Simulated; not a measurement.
Single-point calculation of VO2F

VO2F (Cm, 4 atoms in the cell), computed with DFT PBEsol, scalar-relativistic, plane waves, PAW, no spin polarisation.

The structure derives from a Materials Project entry. Figures and captions count atoms from 1; the log counts them from 0 in places.

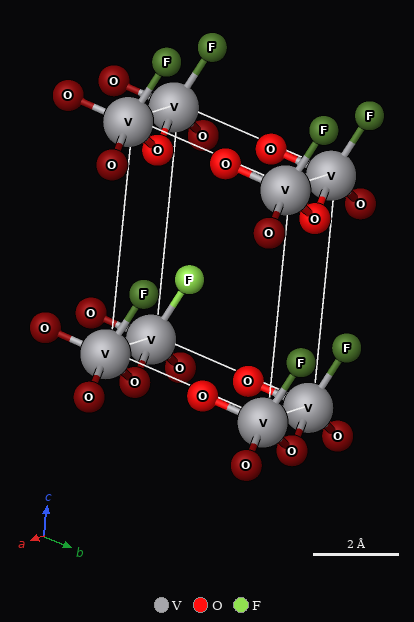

*The input geometry (ball-and-stick view of the cell of the calculation, seen slightly off an axis; neighbours outside the cell are drawn fainter).*

Near neighbours in the crystal (not all of them lie inside the picture): V has 1 F at 1.76 Å and 3 O at 1.62 to 1.81 Å; O has 1 V at 1.62 Å; O has 2 V at 1.81 Å; F has 1 V at 1.76 Å.

### Summary

```json
{"quantity": "outcome", "value": "converged"}
{"quantity": "space group (tolerance 0.01 Å)", "value": "Cm (8)"}
{"quantity": "electrons treated", "value": "32"}
{"quantity": "free energy", "value": "−4809.0644 eV"}
{"quantity": "Fermi energy", "value": "1.661 eV"}
{"quantity": "gap on the k-point mesh", "value": "2.36 eV"}
{"quantity": "pressure", "value": "−6.62 GPa"}
{"quantity": "largest force (length of the vector)", "value": "1.674 eV/Å"}
{"quantity": "hardware", "value": "1 thread of Arm Neoverse N1, 98 GiB of memory available, shared host"}
{"quantity": "wall time", "value": "2.5 min"}
{"quantity": "peak memory", "value": "0.62 GiB"}
```

### Remarks

The cell is under a tension of 6.6 GPa at this level, so it is not at its equilibrium volume.

### Input
```yaml
crystal:
  lattice:
    - [0.0, 3.188488, 0.0]
    - [-1.476561, 0.0, 3.975826]
    - [5.383408, -1.594244, 0.0]
  atoms:
    - { symbol: V, position: [0.986999, 0.969339, 0.973998] }
    - { symbol: O, position: [0.988117, 0.588027, 0.976234] }
    - { symbol: O, position: [0.414284, 0.01105, 0.828568] }
    - { symbol: F, position: [0.157337, 0.213775, 0.314674] }
basis:
  ecutwfc: 500
  fft_grid_basis: typed
kpoints:
  mp_grid: { grid: [10, 8, 10] }
hamiltonian:
  xc: pbesol
  pseudopotentials: { kind: paw }
scf:
  occupations: { method: gaussian, width: 0.05 }
output:
  forces: true
  stress: true
  eigenvalues: true
  bader: true
  write_density: true
  volumetric_format: npy
  elf: true
```

Run as:
```bash
dft run input.yaml --threads 1 --pin off --max-ram 2560MiB --backend cpu --events-out ev --progress --plain --runs-dir out
```

### What the program printed
```
Engine: dft, aarch64-unknown-linux-gnu
Pseudopotentials: kind: paw
Pseudopotential: V, paw, valence charge 13, recommended cutoff 420 eV (normal), V.paw
Pseudopotential: O, paw, valence charge 6, recommended cutoff 420 eV (normal), O.paw
Pseudopotential: F, paw, valence charge 7, recommended cutoff 420 eV (normal), F.paw
Functional definition: PBEsol
  exchange = pbesol_x
  correlation = pbesol_c
Crystal: 4 atoms, lattice volume = 68.245 Å³
Basis set: ecut = 500 eV, 1741 PW (Γ), exchange–correlation on 48×64×90 points (8 copies of the dense FFT grid, shifted against one another)
Bands: 20, of which v1, the nominal top of the filled ones, is band 16 counted from 1 (15 counted from 0)
Symmetry: 2 space group operations
Space group: Cm (ITA 8), of the structure as read, at distance tolerance 4.1e-5 Å
k-points: 227 of 800 (time reversal used)
Non-local potential: V, projectors of the file, l = 0: 3, l = 1: 2, l = 2: 3, l = 3: 1
Non-local potential: O, projectors of the file, l = 0: 2, l = 1: 2, l = 2: 1
Non-local potential: F, projectors of the file, l = 0: 2, l = 1: 2, l = 2: 1
PAW form: soft (Blöchl's): semilocal exchange-correlation on the pseudo side does not see the compensation charge
PAW frozen core: V, regenerated for the run's functional, and the local potential with it (the file was generated under x = pbe(κ = 0.804, μ = 0.2195149727645171), c = pbe(β = 0.06672455060314922))
PAW frozen core: O, regenerated for the run's functional, and the local potential with it (the file was generated under x = pbe(κ = 0.804, μ = 0.2195149727645171), c = pbe(β = 0.06672455060314922))
PAW frozen core: F, regenerated for the run's functional, and the local potential with it (the file was generated under x = pbe(κ = 0.804, μ = 0.2195149727645171), c = pbe(β = 0.06672455060314922))
PAW one-centre angular grid: V, 590 points (default); XC on 64 Gauss nodes
PAW one-centre angular grid: O, 110 points (default); XC on 64 Gauss nodes
PAW one-centre angular grid: F, 110 points (default); XC on 64 Gauss nodes
Initial density: superposition of atomic densities (neutral atoms: chi_scale 0, normalization atom), corrected by the library's trained network
Initial wavefunctions: pseudopotential atomic-orbital guess
Functional: x = pbesol(κ = 0.804, μ = 0.12345679012345678), c = pbesol(β = 0.046)
SCF iter   1: F=—  HF=-4809.087047 eV  |F-HF|=—  |Δ(HF+E_count)|=         —  Δρ=1.50e-2  dr2=1.37e-1  ethr=1.77e-3  ⟨swp⟩=6.1  Hψ=19973  notcnv=0
preconditioner: auto → none  [insulator: Δε(μ)=2.220 eV  Ē_g=9.944 eV  σ=0.050 eV  W_gap=1.00  n_scr=12 (ndim 8)  ℏωp=22.0 eV  f_vac=0.310  D(μ)=0.00/eV (n_scr^D=0)  ε∞_Penn≈5.9]
SCF iter   2: F=—  HF=-4809.172096 eV  |F-HF|=—  |Δ(HF+E_count)|=   8.50e-2  Δρ=3.40e-2  dr2=8.94e-1  ethr=4.30e-4  ⟨swp⟩=2.6  Hψ=9858  notcnv=0  recentre
SCF iter   3: F=—  HF=-4809.068786 eV  |F-HF|=—  |Δ(HF+E_count)|=   1.03e-1  Δρ=7.08e-3  dr2=2.97e-2  ethr=4.30e-4  ⟨swp⟩=2.2  Hψ=7984  notcnv=0
SCF iter   4: F=—  HF=-4809.064411 eV  |F-HF|=—  |Δ(HF+E_count)|=   4.38e-3  Δρ=1.66e-3  dr2=1.51e-3  ethr=9.30e-5  ⟨swp⟩=2.6  Hψ=8464  notcnv=0
SCF iter   5: F=—  HF=-4809.064280 eV  |F-HF|=—  |Δ(HF+E_count)|=   1.31e-4  Δρ=8.38e-4  dr2=1.64e-4  ethr=4.71e-6  ⟨swp⟩=2.0  Hψ=6232  notcnv=0
SCF iter   6: F=—  HF=-4809.064372 eV  |F-HF|=—  |Δ(HF+E_count)|=   9.26e-5  Δρ=2.26e-4  dr2=2.00e-5  ethr=5.14e-7  ⟨swp⟩=2.1  Hψ=7021  notcnv=0
SCF iter   7: F=—  HF=-4809.064386 eV  |F-HF|=—  |Δ(HF+E_count)|=   1.34e-5  Δρ=1.33e-4  dr2=8.40e-6  ethr=6.26e-8  ⟨swp⟩=2.0  Hψ=7213  notcnv=0
SCF iter   8: F=—  HF=-4809.064385 eV  |F-HF|=—  |Δ(HF+E_count)|=   7.23e-8  Δρ=4.96e-5  dr2=5.35e-7  ethr=2.62e-8  ⟨swp⟩=2.0  Hψ=6230  notcnv=0
SCF iter   9: F=-4809.064386 eV  HF=-4809.064386 eV  |F-HF|=5.13e-9  |Δ(HF+E_count)|=   6.50e-7  Δρ=8.22e-6  dr2=3.05e-8  ethr=3.13e-10  ⟨swp⟩=5.2  Hψ=19150  notcnv=0
SCF 1 converged in 9 iterations: F = -4809.064386 eV  dr2 = 3.05e-8
  greatest PAW one-centre occupation: 1.000 electrons in one spin orbital (limit 2), on the V atom at site 0 (counted from 0), in its partial waves of l = 0
SCF converged after 9 iterations
Free energy (F): -4809.064386 eV
Harris-Foulkes:  -4809.064386 eV  (|F-HF|=5.13e-9)
Internal energy: -4809.064386 eV  (E = F + TS)
E sigma→0 (E₀):  -4809.064386 eV
Fermi energy:    1.660856 eV
--- Per-component energies (eV) ---
  E_band       = -489.248469
  E_kinetic    = 882.157674
  E_local      = -3845.667357  (includes V_loc(G=0)·N_el)
  E_nonlocal   = 121.164175
  E_hartree    = 1564.384235
  E_xc         = -349.786078
  E_vxc        = -447.650592  (∫ρ·V_xc dr)
  E_paw        = -1580.288238  (= ΣΔE_a)
  E_vpaw       = -328.027362  (= ΣTr[D̂ρ^β])
  E_aug_tail   = 0.003048  (compensation charges beyond the density's cutoff)
  E_ewald      = -1601.294543
  E_core_change = 0.262698  (= ΣΔE_core)
  E_smearing   = -0.000000  (= −TS)
  E_closure    = -0.000000  (closes the sum)
  Σ components = -4809.064386   (vs F -4809.064386, Δ=0.00e0)
--- Forces (eV/Å), atoms counted from 1 ---
  atom   1  V      0.70208799     0.00000000    -0.79916919
  atom   2  O     -0.58986195    -0.00000000     1.56627180
  atom   3  O      0.83340534     0.00000000    -0.17444051
  atom   4  F     -0.94567556     0.00000000    -0.59280500
  max |Σ_I F_I| component: 1.43e-4 eV/Å
--- Stress (GPa, compression-positive) ---
       -5.619026      -0.000000       0.540923
       -0.000000      -6.515678       0.000000
        0.540919       0.000000      -7.736062
  P = ⅓ Tr σ = -6.6236 GPa (-66.236 kbar)
--- Band table (eV; the first three rows and the last of 227) ---
  k-point 0: bands = ["-63.3266", "-37.4011", "-37.3572", "-37.2189", "-20.7298", "-16.1509", "-15.1576", "-3.2975", "-3.2530", "-2.7077", "-2.2772", "-1.7728", "-1.6163", "-1.0895", "-0.5731", "-0.4738", "3.2350", "3.7757", "5.2740", "5.8492"]
  k-point 1: bands = ["-63.3266", "-37.4011", "-37.3572", "-37.2189", "-20.7293", "-16.1512", "-15.1578", "-3.3215", "-3.2513", "-2.6903", "-2.2785", "-1.7744", "-1.6204", "-1.0832", "-0.5743", "-0.4661", "3.2354", "3.7751", "5.2701", "5.8487"]
  k-point 2: bands = ["-63.3266", "-37.4011", "-37.3572", "-37.2189", "-20.7281", "-16.1522", "-15.1583", "-3.3794", "-3.2466", "-2.6454", "-2.2868", "-1.7788", "-1.6309", "-1.0653", "-0.5774", "-0.4472", "3.2366", "3.7733", "5.2607", "5.8469"]
  k-point 226: bands = ["-63.3171", "-37.3857", "-37.3774", "-37.3519", "-20.6549", "-15.5399", "-14.9603", "-3.3531", "-3.1994", "-3.1512", "-2.9464", "-2.6477", "-2.1044", "-0.6224", "-0.4206", "0.3785", "3.0915", "3.2263", "4.4414", "4.7146"]
--- Bader charges: 4 sites ---
  site symbol  charge [e]  shift [e]
     0      V      2.1964     0.0104
     1      O     -0.7143     0.0051
     2      O     -0.9339     0.0033
     3      F     -0.5482     0.0020
  estimated error of the sums over rays = 4.2e-4 e
```

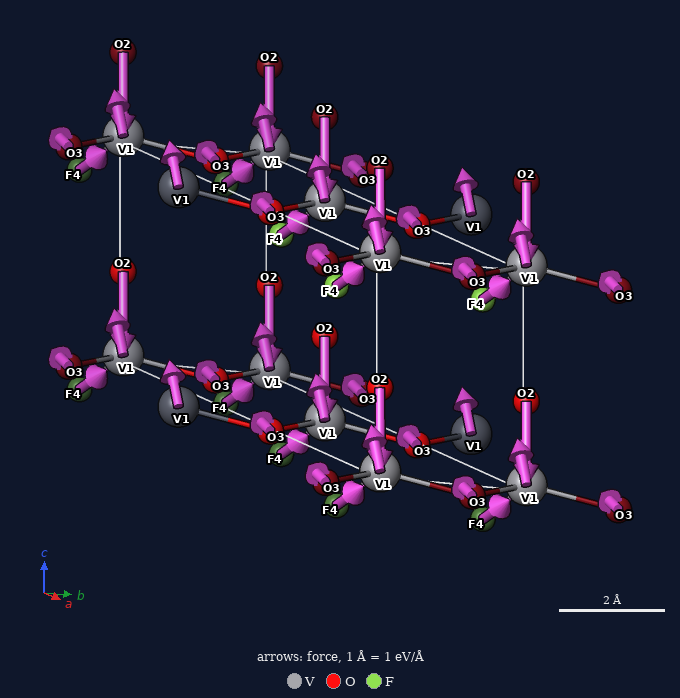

*Forces on the atoms as pink arrows (ball-and-stick view of the cell 2 times as large as that of the calculation, set on its symmetry axes, seen at an oblique angle; neighbours outside the cell are drawn fainter; atoms are numbered from 1 in the order of the input).*

The largest act on O2 (1.67 eV/Å); F4 (1.12 eV/Å); V1 (1.06 eV/Å); O3 (0.85 eV/Å). The geometry is not a stationary point of this energy.

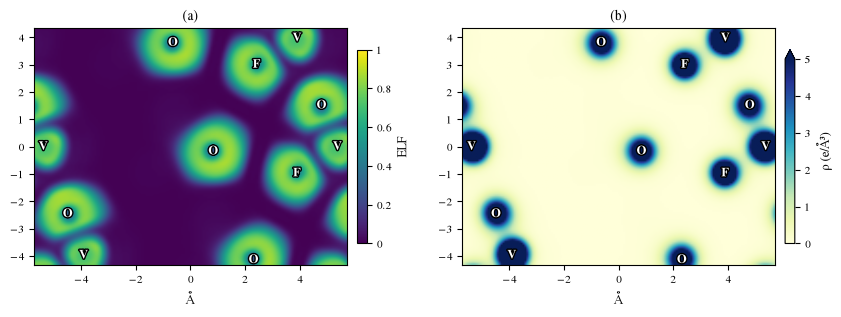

*(a) ELF; (b) valence electron density on the (010) plane of the conventional cell.*

Atoms in the plane: V, O and F. V–O (1.62 Å): ρ at the midpoint is about 1.8 e/Å³; the ELF is about 0.35 at the midpoint. V–F (1.76 Å): ρ is about 1.1 e/Å³ halfway; the ELF is about 0.25 at the midpoint. The density dies away to nearly zero in the voids. The strong features right at V lie inside the PAW spheres (semicore, d or f shells) and say nothing about bonding. Core electrons are frozen (PAW), so the fields are smoothed inside the atomic spheres.

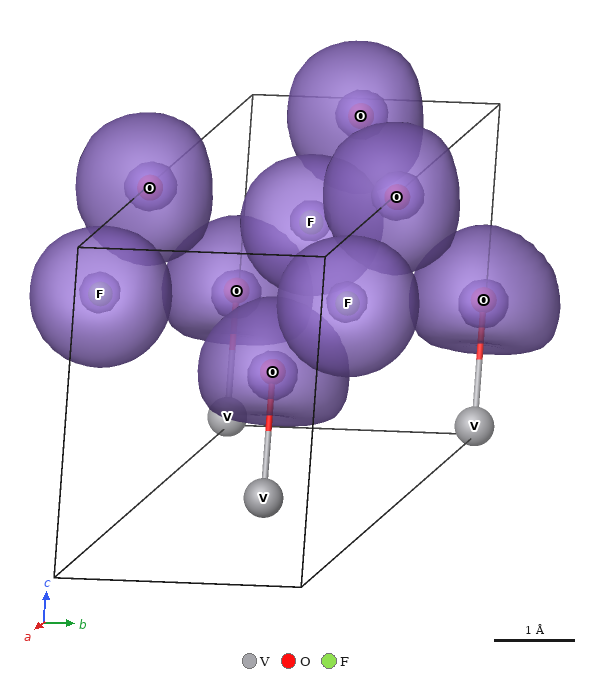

*Isosurface of the electron localisation function at 0.65 (purple), seen slightly off an axis. Only the valence region is drawn (cores and ρ < 0.01 e/Å³ removed). Sticks mark near contacts. The outline is the cell set on symmetry axes.*

Profiles from the grid: V–O (1.62 Å): the ELF is about 0.35 at the midpoint. V–F (1.76 Å): the ELF is about 0.25 at the midpoint.
